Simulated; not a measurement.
System: a (001) slab cut from NbP₂ (C2/m), unrelaxed, ended by Nb above and P below, 12 atoms in the cell.

```cif
data_structure
_symmetry_space_group_name_H-M 'P 1'
_symmetry_Int_Tables_number 1
_cell_length_a 3.2834
_cell_length_b 4.7389
_cell_length_c 26.4288
_cell_angle_alpha 90.000
_cell_angle_beta 90.000
_cell_angle_gamma 110.269
_cell_volume 385.75
loop_
_atom_site_label
_atom_site_type_symbol
_atom_site_fract_x
_atom_site_fract_y
_atom_site_fract_z
_atom_site_occupancy
P1 P 0.32930 0.65860 0.28378 1
P2 P 0.08290 0.16579 0.29679 1
Nb1 Nb 0.48920 0.97840 0.36534 1
P3 P 0.77401 0.54802 0.39043 1
P4 P 0.05038 0.10077 0.44063 1
Nb2 Nb 0.33520 0.67040 0.46572 1
P5 P 0.74150 0.48300 0.53428 1
P6 P 0.49510 0.99019 0.54729 1
Nb3 Nb 0.90140 0.80280 0.61584 1
P7 P 0.18621 0.37242 0.64093 1
P8 P 0.46258 0.92517 0.69113 1
Nb4 Nb 0.74740 0.49479 0.71622 1
```

DFT PBE, scalar-relativistic, plane waves, PAW, no spin polarisation, 11×8×1 k mesh.

What does the potential across the slab give for the work function?

The work function is 3.08 eV at the right face and 5.78 eV at the left. The vacuum level is 2.70 eV higher at the left than at the right, so the slab carries a dipole along its normal; the ramp in the vacuum, at or near the edge of the plot, is the dipole correction that keeps each side flat. The outermost atoms are 11.4 Å apart, which leaves 15.0 Å of vacuum in a cell 26.4 Å high.

The atoms aren't at rest in this cell (largest force 1.4 eV/Å), so the relaxed material can differ.

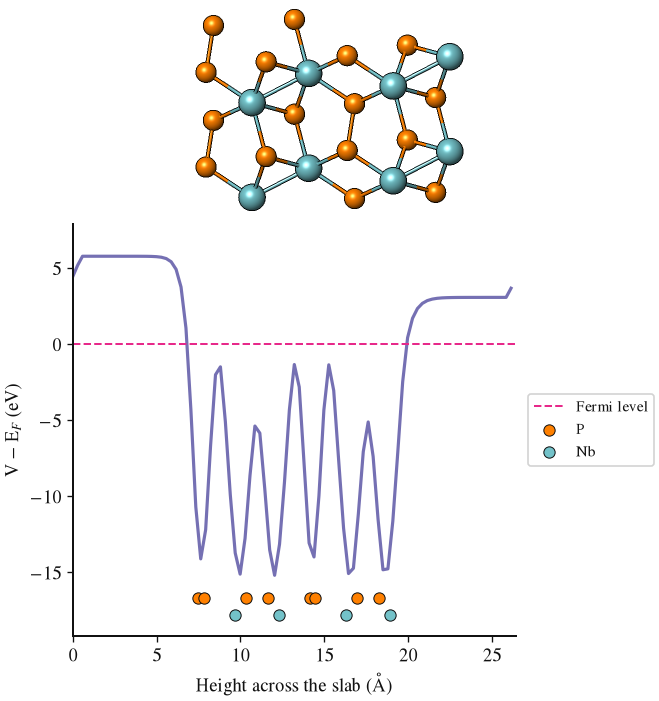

Plane-averaged electrostatic potential energy of an electron across the slab; circles at the bottom mark the heights of the atoms. The structure is drawn too.

Timing: the PBE single point behind this (12 atoms in its input) took 72 s on one thread of Intel Xeon 6975P-C (Granite Rapids), with a peak memory of 0.98 GiB. Command: `dft run input.yaml --threads 1 --pin off --max-ram 2560MiB --backend cpu --events-out ev --progress --plain --runs-dir out`. The host was shared with other jobs. The program was a development build.
